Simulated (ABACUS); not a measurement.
# Single-point calculation at one volume of an equation of state of AlCo (part 1 of 2)

AlCo (2 atoms in the cell), computed with Kohn-Sham DFT of a periodic cell, PBE, PseudoDojo NC SR 0.4.1 PBE standard, spin-polarised (ABACUS 3.10.1).

The structure derives from a Materials Project entry. It belongs to a series of runs on one base structure; here: volume scaled by 1.06.

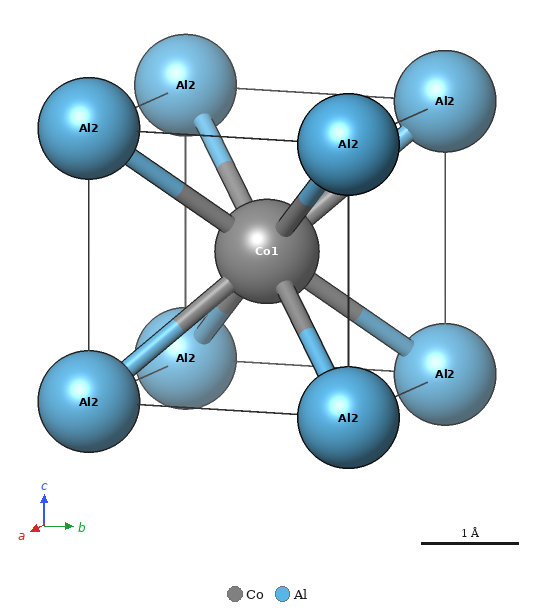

The structure (ball-and-stick view of the cell of the calculation, seen slightly off an axis; atoms are numbered from 1 in the order of the input).

## Input
```
INPUT_PARAMETERS
suffix              AlCo
calculation         scf
basis_type          pw
pseudo_dir          ./
symmetry            1
dft_functional      pbe
ecutwfc             97
pseudo_rcut         10
nspin               2
nbands              15
ks_solver           dav
smearing_method     fd
smearing_sigma      0.00367493
scf_thr             1e-08
scf_nmax            100
mixing_type         broyden
mixing_beta         0.4
cal_force           1
cal_stress          1
kpar                4
```

## File STRU
```
ATOMIC_SPECIES
Co 58.9332 Co.upf
Al 26.9815 Al.upf

LATTICE_CONSTANT
1.8897261246

LATTICE_VECTORS
2.8746996645 0.0000000000 0.0000000000
0.0000000000 2.8746996645 0.0000000000
0.0000000000 0.0000000000 2.8746996645

ATOMIC_POSITIONS
Direct

Co
0.0
1
0.5000000000 0.5000000000 0.5000000000 1 1 1 mag 2

Al
0.0
1
0.0000000000 0.0000000000 0.0000000000 1 1 1 mag 0
```

## File KPT
```
K_POINTS
0
Gamma
9 9 9 0 0 0
```

Run on 4 threads of Intel Xeon (Sapphire Rapids), 64 GiB of memory available, shared host.

Launched with:
```bash
OMP_NUM_THREADS=1 mpirun -np 4 abacus > log
```

## What the program printed
```
ABACUS v3.10.1

               Atomic-orbital Based Ab-initio Computation at UStc

 ------------------------------------------------------------------------------------

 READING GENERAL INFORMATION
                           global_out_dir = OUT.AlCo/
                           global_in_card = INPUT
                               pseudo_dir = ./
                              orbital_dir =
                                    DSIZE = 4
                                    GSIZE = 1

 READING UNITCELL INFORMATION
                                    ntype = 2
                  lattice constant (Bohr) = 1.88973
              lattice constant (Angstrom) = 1

 READING ATOM TYPE 1
                               atom label = Co
                      L=0, number of zeta = 1
                      L=1, number of zeta = 1
                      L=2, number of zeta = 1
             number of atom for this type = 1
               magnetization of element 1 = 2

 READING ATOM TYPE 2
                               atom label = Al
                      L=0, number of zeta = 1
                      L=1, number of zeta = 1
                      L=2, number of zeta = 1
             number of atom for this type = 1
               magnetization of element 2 = 0

                        TOTAL ATOM NUMBER = 2
DIRECT COORDINATES
    atom                   x                   y                   z     mag                  vx                  vy                  vz
taud_Co1            0.5000000000        0.5000000000        0.5000000000  2.0000        0.0000000000        0.0000000000        0.0000000000
taud_Al1            0.0000000000        0.0000000000        0.0000000000  0.0000        0.0000000000        0.0000000000        0.0000000000

                          Volume (Bohr^3) = 160.315
                             Volume (A^3) = 23.7562

 Lattice vectors: (Cartesian coordinate: in unit of a_0)
              +2.8747                  +0                  +0
                   +0             +2.8747                  +0
                   +0                  +0             +2.8747
 Reciprocal vectors: (Cartesian coordinate: in unit of 2 pi/a_0)
            +0.347862                  -0                  +0
                   -0           +0.347862                  -0
                   +0                  -0           +0.347862
 The esolver type has been set to : ksdft_pw

                PAO radial cut off (Bohr) = 10

 Read in pseudopotential file is Co.upf
                     pseudopotential type = NC
          exchange-correlation functional = PBE
                 nonlocal core correction = 1
                        valence electrons = 17
                                     lmax = 2
                           number of zeta = 4
                     number of projectors = 6
                           L of projector = 0
                           L of projector = 0
                           L of projector = 1
                           L of projector = 1
                           L of projector = 2
                           L of projector = 2
                PAO radial cut off (Bohr) = 10

 Read in pseudopotential file is Al.upf
                     pseudopotential type = NC
          exchange-correlation functional = PBE
                 nonlocal core correction = 1
                        valence electrons = 3
                                     lmax = 2
                           number of zeta = 2
                     number of projectors = 6
                           L of projector = 0
                           L of projector = 0
                           L of projector = 1
                           L of projector = 1
                           L of projector = 2
                           L of projector = 2
     initial pseudo atomic orbital number = 14
 The readin total magnetization is 2

 SETUP THE ELECTRONS NUMBER
            electron number of element Co = 17
      total electron number of element Co = 17
            electron number of element Al = 3
      total electron number of element Al = 3
            AUTOSET number of electrons:  = 20
                           occupied bands = 10
                                   NBANDS = 15
                                   NLOCAL = 18

%%%%%%%%%%%%%%%%%%%%%%%%%%%%%%%%%%%%%%%%%%%%%%%%%%%%%%%%%%%%%%%%%%%%%%%%%%%%%%%%%%%%%%%%%%%%%%%%%%%%%%%%%%
 Warning: the number of valence electrons in pseudopotential > 9 for Co: [Ar] 3d7 4s2
 Pseudopotentials with additional electrons can yield (more) accurate outcomes, but may be less efficient.
 If you're confident that your chosen pseudopotential is appropriate, you can safely ignore this warning.
%%%%%%%%%%%%%%%%%%%%%%%%%%%%%%%%%%%%%%%%%%%%%%%%%%%%%%%%%%%%%%%%%%%%%%%%%%%%%%%%%%%%%%%%%%%%%%%%%%%%%%%%%%

 SETUP THE PLANE WAVE BASIS
 energy cutoff for charge/potential (unit:Ry) = 388
            fft grid for charge/potential = [ 36, 36, 36 ]
                        fft grid division = [ 1, 1, 1 ]
        big fft grid for charge/potential = [ 36, 36, 36 ]
                                     nbxx = 46656
                                     nrxx = 46656

 SETUP PLANE WAVES FOR CHARGE/POTENTIAL
                    number of plane waves = 20719
                         number of sticks = 917

 PARALLEL PW FOR CHARGE/POTENTIAL
     PROC   COLUMNS(POT)             PW
        1            917          20719
 --------------- sum -------------------
        1            917          20719
                            number of |g| = 244
                                  max |g| = 35.0924
                                  min |g| = 0

----------- Double Check Mixing Parameters Begin ------------
mixing_type: broyden
mixing_beta: 0.4
mixing_gg0: 1
mixing_gg0_min: 0.1
mixing_beta_mag: 1.6
mixing_gg0_mag: 0
mixing_ndim: 8
----------- Double Check Mixing Parameters End ------------

 LATTICE VECTORS: (CARTESIAN COORDINATE: IN UNIT OF A0)
              +2.8747                  +0                  +0
                   +0             +2.8747                  +0
                   +0                  +0             +2.8747
                       right hand lattice = 1
                                   NORM_A = 2.8747
                                   NORM_B = 2.8747
                                   NORM_C = 2.8747
                           ALPHA (DEGREE) = 90
                           BETA  (DEGREE) = 90
                           GAMMA (DEGREE) = 90

 The lattice vectors have been changed (STRU_SIMPLE.cif)

(for optimal symmetric configuration:)
                             BRAVAIS TYPE = 1
                     BRAVAIS LATTICE NAME = 01. Cubic P (simple)
                                    ibrav = 1
                                    IBRAV = 1
                                  BRAVAIS = SIMPLE CUBIC
                       LATTICE CONSTANT A = 2.8747
Original cell was already a primitive cell.
                        ROTATION MATRICES = 48
              PURE POINT GROUP OPERATIONS = 48
                   SPACE GROUP OPERATIONS = 48
                              POINT GROUP = O_h
               POINT GROUP IN SPACE GROUP = O_h

 SETUP K-POINTS
                                    nspin = 2
                   Input type of k points = Monkhorst-Pack(Gamma)
                                   nkstot = 729
                       right hand lattice = 1
(for reciprocal lattice: )
                             BRAVAIS TYPE = 1
                     BRAVAIS LATTICE NAME = 01. Cubic P (simple)
                                    ibrav = 1
                       right hand lattice = 1
(for k-lattice: )
                             BRAVAIS TYPE = 1
                     BRAVAIS LATTICE NAME = 01. Cubic P (simple)
                                    ibrav = 1
                       right hand lattice = 1
                        ROTATION MATRICES = 48
                               nkstot_ibz = 35
K-POINTS REDUCTION ACCORDING TO SYMMETRY
     IBZ    DIRECT_X    DIRECT_Y    DIRECT_Z  WEIGHT  ibz2bz
       1  0.00000000  0.00000000  0.00000000  0.0014       0
       2  0.11111111  0.00000000  0.00000000  0.0082       1
       3  0.22222222  0.00000000  0.00000000  0.0082       2
       4  0.33333333  0.00000000  0.00000000  0.0082       3
       5  0.44444444  0.00000000  0.00000000  0.0082       4
       6  0.11111111  0.11111111  0.00000000  0.0165      10
       7  0.22222222  0.11111111  0.00000000  0.0329      11
       8  0.33333333  0.11111111  0.00000000  0.0329      12
       9  0.44444444  0.11111111  0.00000000  0.0329      13
      10  0.22222222  0.22222222  0.00000000  0.0165      20
      11  0.33333333  0.22222222  0.00000000  0.0329      21
      12  0.44444444  0.22222222  0.00000000  0.0329      22
      13  0.33333333  0.33333333  0.00000000  0.0165      30
      14  0.44444444  0.33333333  0.00000000  0.0329      31
      15  0.44444444  0.44444444  0.00000000  0.0165      40
      16  0.11111111  0.11111111  0.11111111  0.0110      91
      17  0.22222222  0.11111111  0.11111111  0.0329      92
      18  0.33333333  0.11111111  0.11111111  0.0329      93
      19  0.11111111  0.11111111  0.44444444  0.0329      94
      20  0.22222222  0.22222222  0.11111111  0.0329     101
      21  0.33333333  0.11111111  0.22222222  0.0658     102
      22  0.44444444  0.22222222  0.11111111  0.0658     103
      23  0.33333333  0.11111111  0.33333333  0.0329     111
      24  0.44444444  0.33333333  0.11111111  0.0658     112
      25  0.44444444  0.44444444  0.11111111  0.0329     121
      26  0.22222222  0.22222222  0.22222222  0.0110     182
      27  0.22222222  0.22222222  0.33333333  0.0329     183
      28  0.44444444  0.22222222  0.22222222  0.0329     184
      29  0.33333333  0.33333333  0.22222222  0.0329     192
      30  0.44444444  0.33333333  0.22222222  0.0658     193
[... 5 further k points ...]

                               nkstot now = 35
[... K-POINTS DIRECT COORDINATES: 35 rows ...]

           k-point number in this process = 9
       minimum distributed K point number = 8
[... stars of the k points ...]
                             nks(nspin=2) = 18
                          nkstot(nspin=2) = 70

[... K-POINTS CARTESIAN COORDINATES: 18 rows ...]

[... K-POINTS DIRECT COORDINATES: 18 rows ...]

 SETUP PLANE WAVES FOR WAVE FUNCTIONS
     energy cutoff for wavefunc (unit:Ry) = 97
              fft grid for wave functions = [ 36, 36, 36 ]
                    number of plane waves = 2969
                         number of sticks = 249

 PARALLEL PW FOR WAVE FUNCTIONS
     PROC   COLUMNS(POT)             PW
        1            249           2969
 --------------- sum -------------------
        1            249           2969

 SETUP NONLOCAL PSEUDOPOTENTIALS IN PLANE WAVE BASIS
 Co non-local projectors:
 projector 1 L=0
 projector 2 L=0
 projector 3 L=1
 projector 4 L=1
 projector 5 L=2
 projector 6 L=2
 Al non-local projectors:
 projector 1 L=0
 projector 2 L=0
 projector 3 L=1
 projector 4 L=1
 projector 5 L=2
 projector 6 L=2
      TOTAL NUMBER OF NONLOCAL PROJECTORS = 36

 Init Non-Local PseudoPotential table :
 Init Non-Local-Pseudopotential done.

                                     npwx = 2605

 Make real space PAO into reciprocal space.
       max mesh points in Pseudopotential = 1001
     dq(describe PAO in reciprocal space) = 0.01
                                    max q = 1186

 number of pseudo atomic orbitals for Co is 4
WARNING: norm of atomic wavefunction # 4 of atomic type Co is 0.999928, renormalized

 number of pseudo atomic orbitals for Al is 2
WARNING: norm of atomic wavefunction # 1 of atomic type Al is 0.99999, renormalized
WARNING: norm of atomic wavefunction # 2 of atomic type Al is 0.998797, renormalized

 -------------------------------------------
 SELF-CONSISTENT
 -------------------------------------------
                                 init_chg = atomic

 PW ALGORITHM --------------- ION=   1  ELEC=   1--------------------------------
 Notice: Threshold on eigenvalues was too large.
 hsover_error=0.2 > DRHO=0.193845
 Origin diag ethr = 0.01
 New diag ethr = 0.000969227
          total magnetism (Bohr mag/cell) = 0.623639
       absolute magnetism (Bohr mag/cell) = 0.906418
                        nelec for spin up = 10.3118
                      nelec for spin down = 9.68818

 Density error is 0.192092536753
                          Error Threshold = 0.000969227149931
----------------------------------------------------------
     Energy           Rydberg                 eV
----------------------------------------------------------
 E_KohnSham     -310.7372823091      -4227.7976204387
 E_Harris       -304.4082347220      -4141.6865103409
 E_Fermi        0.9881334341         13.4442450879
```
